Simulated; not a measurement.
# Relaxation around an S vacancy in Al₂ZnS₄

An S vacancy in Al₂ZnS₄, a crystal with space group Fd3̄m: charge state −1, in a supercell of 55 atoms whose total spin moment was set to 1 μB. The atoms were relaxed with PBEsol.

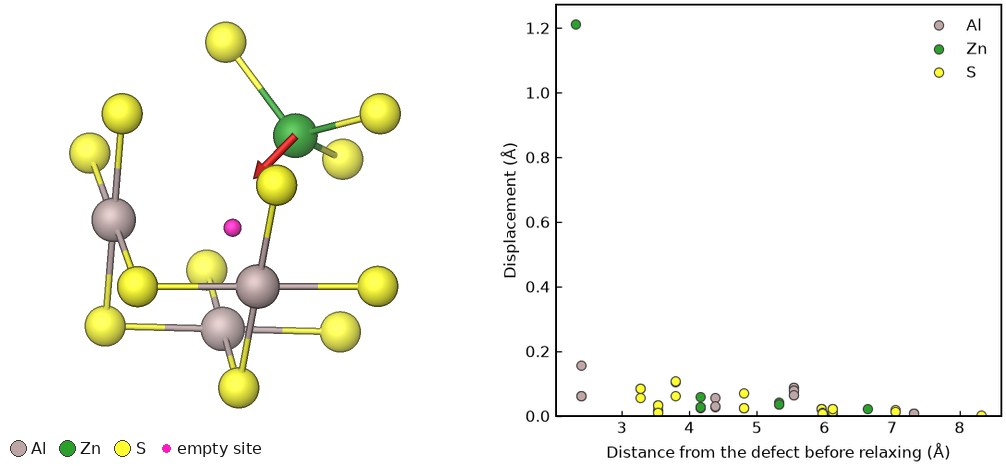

Left: the surroundings of the defect before relaxing, with arrows that show the displacements. Right: how far each atom moves.

The nearest neighbours of the empty site are one Zn and three Al. Some of them move toward it and others away: Zn from 2.32 Å to 1.24 Å; Al from 2.40 Å to 2.45–2.56 Å. The largest displacement is 1.21 Å; beyond 5.0 Å, half the shortest distance between a defect and its periodic image, no atom moves by more than 0.09 Å.

Run time: 2.6 min on 4 threads of Arm Neoverse V2, shared host (relaxation of atoms, PBEsol, spin-polarised, Al16Zn8S31, 55 atoms, charge -1, k-mesh 1×1×1, cutoff 420 eV).
